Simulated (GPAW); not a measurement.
**Angle-resolved view of bilayer T-TiS2**

Wanted: the bands by layer, the work function or ionisation potential, and valence spectra of bilayer T-TiS2.

Method: DFT, PBE, PAW datasets of GPAW, plane waves, scalar-relativistic, in GPAW 26.7.0.

The database entry behind the starting cell is an old determination (1949), so it need not match the best structure at ambient conditions.

## (1) Starting point

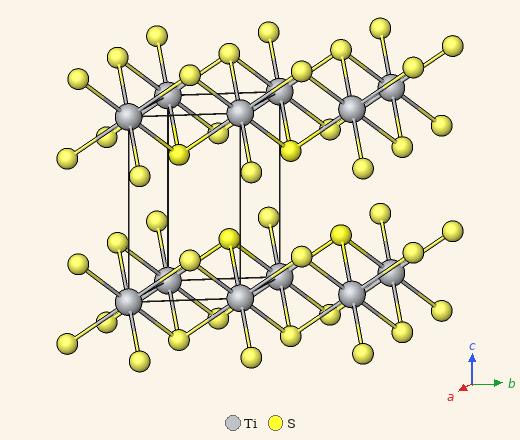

Start, viewed slightly off an axis; titanium light grey, sulfur yellow. 1×2×1 cells are drawn. Some periodic images of atoms are drawn too.

Structure file:

```cif
data_structure
_symmetry_space_group_name_H-M 'P 1'
_symmetry_Int_Tables_number 1
_cell_length_a 3.4120
_cell_length_b 3.4120
_cell_length_c 5.6950
_cell_angle_alpha 90.000
_cell_angle_beta 90.000
_cell_angle_gamma 120.000
_cell_volume 57.42
loop_
_atom_site_label
_atom_site_type_symbol
_atom_site_fract_x
_atom_site_fract_y
_atom_site_fract_z
_atom_site_occupancy
Ti1 Ti 0.00000 0.00000 0.00000 1
S2 S 0.66667 0.33333 0.75000 1
S3 S 0.33333 0.66667 0.25000 1
```

## (2) The crystal that the slab is cut from

The crystal itself, as given and without relaxation, is the reference for what the surface changes.

Input file run.py:

```python
import json
import numpy as np
from ase import Atoms
from ase.parallel import paropen
from gpaw import GPAW, PW, FermiDirac, Mixer, MixerDif, setup_paths

atoms = Atoms(['Ti', 'S', 'S'],
              cell=[[3.412, 0.0, 0.0], [-1.706, 2.954879, 0.0], [0.0, 0.0, 5.695]],
              scaled_positions=[[0.0, 0.0, 0.0], [0.666667, 0.333333, 0.75], [0.333333, 0.666667, 0.25]],
              pbc=(True, True, True))
params = dict(mode=PW(420),
              xc='PBE',
              kpts={'size': (12, 12, 6), 'gamma': True},
              occupations=FermiDirac(0.02),
              nbands=-12,
              maxiter=200,
              txt='gs.txt')
atoms.calc = calc = GPAW(**params)
atoms.get_potential_energy()
ef = calc.get_fermi_level()
nk, ns = len(calc.get_ibz_k_points()), calc.get_number_of_spins()
out = dict(free=atoms.get_potential_energy(force_consistent=True), ef=ef, nel=calc.get_number_of_electrons(), cell=atoms.cell[:], frac=atoms.get_scaled_positions(wrap=False),
           eig=[[calc.get_eigenvalues(k, s) for k in range(nk)] for s in range(ns)], forces=atoms.get_forces(apply_constraint=False))
out['site_potential'] = calc.get_atomic_electrostatic_potentials()
dense = calc.fixed_density(kpts={'size': (12, 12, 6), 'gamma': True}, txt='dos.txt')
out['eig_dense'] = [[dense.get_eigenvalues(k, s) for k in range(len(dense.get_ibz_k_points()))] for s in range(ns)]
dos = dense.dos(shift_fermi_level=False)
e = ef + np.arange(-30, 12, 0.05)
out['e'], out['dos'] = e - ef, dos.raw_dos(e, width=0.1)
with paropen('out.json', 'w') as f:
    json.dump(out, f, default=lambda a: a.tolist())
```

On the command line:

```bash
> OMP_NUM_THREADS=1 mpirun -n 4 gpaw python run.py > run.log
```

Numbers of over 12 decimals in the logs are rounded to 6 here.

Log:

```text
__  _  _
 | _ |_)|_||  |
 |__||  | ||/\| - 26.7.0

units:  Angstrom and eV
cores:  4
OpenMP: True

Versions:

Paths:

Git-hashes:

OMP_NUM_THREADS: 1

Environment variables:
  GPAW_CPUPY:          False
  GPAW_DEBUG:          False
  GPAW_MPI_BACKEND:    cgpaw
  GPAW_MPI_OPTIONS:    None
  GPAW_NO_C_EXTENSION: False
  GPAW_NO_GPU_MPI:     False
  GPAW_TRACE:          False
  GPAW_USE_GPUS:       False

Input parameters:
  mode=PW(ecut=420.0),
  kpts=MonkhorstPack(size=(12, 12, 6), gamma=True),
  maxiter=200,
  nbands=-12,
  occupations=Occupations(name='fermi-dirac', width=0.02, fixmagmom=False),
  xc=XC(name='PBE')

Diagonalizing LCAO Hamiltonian
Converting LCAO to pw mode

            S

         S

       Ti

Atoms  # Å, Bohr magnetons
|   | symbol |         x |        y |        z |    initial magnetic moments |
|---|--------|-----------|----------|----------|-----------------------------|
| 0 |     Ti |  0.000000 | 0.000000 | 0.000000 | ( 0.0000,  0.0000,  0.0000) |
| 1 |      S |  1.706002 | 0.984959 | 4.271250 | ( 0.0000,  0.0000,  0.0000) |
| 2 |      S | -0.000002 | 1.969920 | 1.423750 | ( 0.0000,  0.0000,  0.0000) |

Unit cell  # Å
| periodic |         x |        y |        z |  lengths |     angles |
|----------|-----------|----------|----------|----------|------------|
|      yes |  3.412000 | 0.000000 | 0.000000 | 3.412000 |  90.000000 |
|      yes | -1.706000 | 2.954879 | 0.000000 | 3.412000 |  90.000000 |
|      yes |  0.000000 | 0.000000 | 5.695000 | 5.695000 | 119.999997 |

Number of symmetries: 2
Symmetry operations  # r_c * U_cc + t_c -> r_c
|   | kind |            matrix            |
|---|------|------------------------------|
| 0 |  E   |  1, 0, 0,  0, 1, 0,  0, 0, 1 |
| 1 |  i   | -1, 0, 0,  0,-1, 0,  0, 0,-1 |

BZ-sampling:
  Number of BZ points: 864
  Number of IBZ points: 436

  Monkhorst-Pack size: [12, 12, 6]
  Monkhorst-Pack shift: [0.041667, 0.041667, 0.083333]

K-points  # in reciprocal-cell coordinates
|     |                                coordinates |     weight |
|-----|--------------------------------------------|------------|
|   0 | ( -0.00000000,  -0.00000000,   0.00000000) | 0.00115741 |
|   1 | ( -0.00000000,  -0.00000000,   0.16666667) | 0.00231481 |
|   2 | ( -0.00000000,  -0.00000000,   0.33333333) | 0.00231481 |
|   3 | ( -0.00000000,  -0.00000000,   0.50000000) | 0.00115741 |
|   4 | ( -0.00000000,   0.08333333,  -0.33333333) | 0.00231481 |
|   5 | ( -0.00000000,   0.08333333,  -0.16666667) | 0.00231481 |
|   6 | ( -0.00000000,   0.08333333,   0.00000000) | 0.00231481 |
|   7 | ( -0.00000000,   0.08333333,   0.16666667) | 0.00231481 |
|   8 | ( -0.00000000,   0.08333333,   0.33333333) | 0.00231481 |
|   9 | ( -0.00000000,   0.08333333,   0.50000000) | 0.00231481 |
| ... |                                            |            |
| 435 | (  0.50000000,   0.50000000,   0.50000000) | 0.00115741 |

Plane wave coefficients: 1148
Cutoff: 420.0 eV

Spin-components: 1 (collinear spins)
Bands:           24
Projectors:      16
Spin-degeneracy: 2
Datatype:        complex128

  Storage: CPU
  Wave functions: 188_017_152 bytes (47_004_288 per core)
  Projectors: 180_183_104 bytes (45_045_776 per core)

Parallelization:
  kpt:    4
  domain: 1
  band:   1

Density:
  Valence electrons: 24.0
  Components: 1
  Grid points: [18 18 27]
  Charge: 0.0  # |e|

Potential:
  Grid points: [18 18 27]

species:
  Ti:
    name:    Titanium
    Z:       22.0
    valence: 12
    core:    10
    charge:  0.0  # [|e|]
    file:    Ti.PBE.gz
    compensation charges:
      type: gauss
      rc: 0.38  # [Å]
      lmax: 2
    cutoffs:
      filter: 2.23  # [Å]
      core: 1.02  # [Å]
    projectors
    | kind |    occ | energy [eV] | rcut [Å] |
    |------|--------|-------------|----------|
    |   3s |  2.000 |     -62.623 |    1.270 |
    |   4s |  2.000 |      -4.466 |    1.270 |
    |   3p |  6.000 |     -38.862 |    1.058 |
    |   4p |  0.000 |      -1.466 |    1.058 |
    |   3d |  2.000 |      -4.258 |    1.058 |
    |    d |        |      22.953 |    1.058 |

    Using partial waves for Ti as LCAO basis

  S:
    name:    Sulfur
    Z:       16.0
    valence: 6
    core:    10
    charge:  0.0  # [|e|]
    file:    S.PBE.gz
    compensation charges:
      type: gauss
      rc: 0.24  # [Å]
      lmax: 2
    cutoffs:
      filter: 1.77  # [Å]
      core: 1.66  # [Å]
    projectors
    | kind |    occ | energy [eV] | rcut [Å] |
    |------|--------|-------------|----------|
    |   3s |  2.000 |     -17.254 |    0.974 |
    |   3p |  4.000 |      -7.008 |    0.979 |
    |    s |        |       9.957 |    0.974 |
    |    p |        |      20.203 |    0.979 |
    |    d |        |       0.000 |    0.900 |

    Using partial waves for S as LCAO basis

Reference energy: -44939.254077  # eV

eigensolver:
  PPCG
  Converge bands: occupied
  niter=2

density mixing:
  MSR1-Mixer
  Pratt-step length: 0.05
  Maximum mixing coefficient: 0.75
  Old densities: 10
  SVD Regularization: 0.005
  Good broyden scale: 1.0
  Trust region scale: 1.0
  Backstep threshold: 4.0
  History deletion threshold: 6.0
  Fourier metric: weight=20.0, sigma=0.015

occupation numbers:
  Fermi-Dirac:
    width: 0.0200  # eV

poisson solver:
  ecut: 3360.0  # eV

xc functional:
  name: PBE with 2 nearest neighbor stencil

Initialization done in: 3.049 s

convergence criteria:
- Maximum [total energy] change in last 3 cyles: 0.0005 eV / valence electron
- Maximum integral of absolute [dens]ity change: 0.0001 electrons / valence electron
- Maximum integral of absolute [eigenst]ate change: 4e-08 eV^2 / valence electron
maximum number of iterations: 200

SCF iterations
|iter     |     time |      energy | eigst |  dens |
|---------|----------|-------------|-------|-------|
|iter:   1|       0s |  -19.475711 | +0.02 |       |
|iter:   2|       5s |  -19.205848 | -2.03 | -1.04 |
|iter:   3|       9s |  -18.647970 | -1.57 | -1.11 |
|iter:   4|      14s |  -18.655831 | -2.90 | -1.55 |
|iter:   5|      18s |  -18.669063 | -3.31 | -1.79 |
|iter:   6|      23s |  -18.661913 | -3.67 | -2.05 |
|iter:   7|      28s |  -18.661537c| -4.93 | -2.70 |
|iter:   8|      32s |  -18.661545c| -6.19 | -3.47 |
|iter:   9|      36s |  -18.661544c| -7.65c| -4.15c|

Converged in 9 steps
SCF loop duration: 40.831 s (4.537 s/step)
Energy contributions relative to reference atoms: (reference = -44939.254077)

Energy contributions:
  Kinetic:          19.416514
  Coulomb:         -21.911426
  Zero:              0.169718
  External:          0.000000
  Xc:              -16.336012
  Entropy:          -0.000677
  Spinorbit:         0.000000
  ----------------------------
  Free energy:     -18.661883
  Extrapolated:    -18.661544

dipole moment: (-5.457378, -9.452458, -18.217919)  # |e|*Ang

Fermi level: 5.866
Eigenvalues  # (at kpt = [-0.000, -0.000, 0.000])
| band index |      eig [eV] | occ [0-2] |
|------------|---------------|-----------|
|          0 |       -51.802 |     2.000 |
|        ... |               |           |
|          2 |       -27.991 |     2.000 |
|          3 |       -27.991 |     2.000 |
|          4 |        -7.891 |     2.000 |
|          5 |        -6.212 |     2.000 |
|          6 |         0.532 |     2.000 |
|          7 |         3.092 |     2.000 |
|          8 |         3.092 |     2.000 |
|          9 |         5.831 |     1.695 |
|         10 |         5.926 |     0.094 |
|         11 |         5.926 |     0.094 |
|         12 |         6.350 |     0.000 |
|         13 |         6.350 |     0.000 |
|         14 |         6.766 |     0.000 |
|         15 |         9.299 |     0.000 |
|         16 |         9.299 |     0.000 |
|         17 |        11.912 |     0.000 |
|        ... |               |           |
|         23 |        18.265 |     0.000 |

No gap
No difference between direct/indirect transitions

Forces  # eV/Ang
|        x |        y |        z |
|----------|----------|----------|
|  0.00000 |  0.00000 |  0.00000 |  # Ti   0
| -0.00001 |  0.00001 |  0.10023 |  # S    1
|  0.00001 | -0.00001 | -0.10023 |  # S    2

Force computation time: 0.212  # s
```

Run time: 71 s. Hardware: 4 MPI ranks of Intel Xeon 6975P-C (Granite Rapids), shared host; 4.7 min of CPU time.

Numbers from this step:

| Quantity | Value |
| --- | --- |
| free energy | -18.66 eV |
| Fermi energy | 5.866 eV |
| DOS at the Fermi level | 0.467 states/eV/cell |

The DOS has structure finer than the step of the table below, so its rows give means over 1 eV, whole bins alone (the curve runs from -14.9 to 7.9 eV). Peaks (eV: height): -11.9: 6.52, -4.3: 4.27, -2.7: 8.11, -1.4: 3.31, 0.7: 3.14, 1.5: 6.81, 3.1: 4.05.

The DOS by E, zero at the Fermi level; means over each step:

| E (eV) | DOS (states/eV/cell) |
| --- | --- |
| -14 | 0.0761 |
| -13 | 0.846 |
| -12 | 3.08 |
| -11 | 0 |
| -10 | 0 |
| -9 | 0 |
| -8 | 0 |
| -7 | 0 |
| -6 | 2.0e-4 |
| -5 | 1.24 |
| -4 | 2.55 |
| -3 | 3.89 |
| -2 | 2.55 |
| -1 | 1.58 |
| 0 | 0.818 |
| 1 | 2.71 |
| 2 | 2.67 |
| 3 | 2.54 |
| 4 | 1.46 |
| 5 | 2.0e-4 |
| 6 | 0.259 |
| 7 | 1.61 |

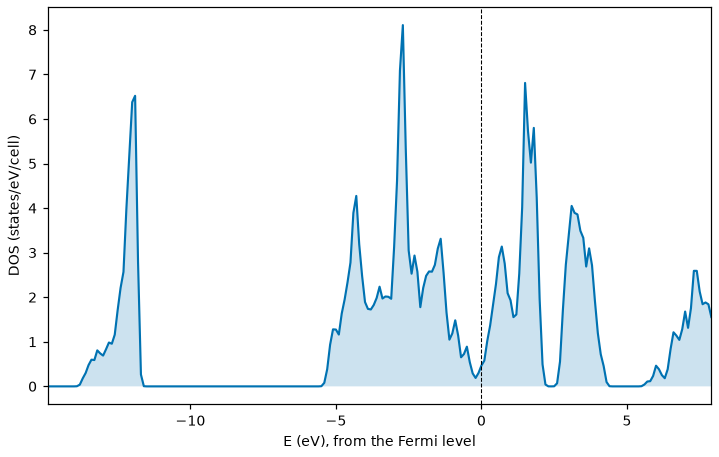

DOS, plotted against E.

The DOS rests on a finite mesh, so a small value at the Fermi level is uncertain.

(Continued in part 2 of 4.)

[Logs are printed without paths, hosts, clocks, repeated set-up lines and the standing remarks that a program may print on its own settings, such as how far it seeks lower states.]

[Hosts, paths, dates, database ids (printed as entryN), source tags and the programs' standing remarks are cut or masked in the printed files.]

[Maps of the electrostatic potential energy from the unnamed code leave out the sawtooth potential of an applied field or a dipole correction, so their vacuum need not be flat; work functions include it.]
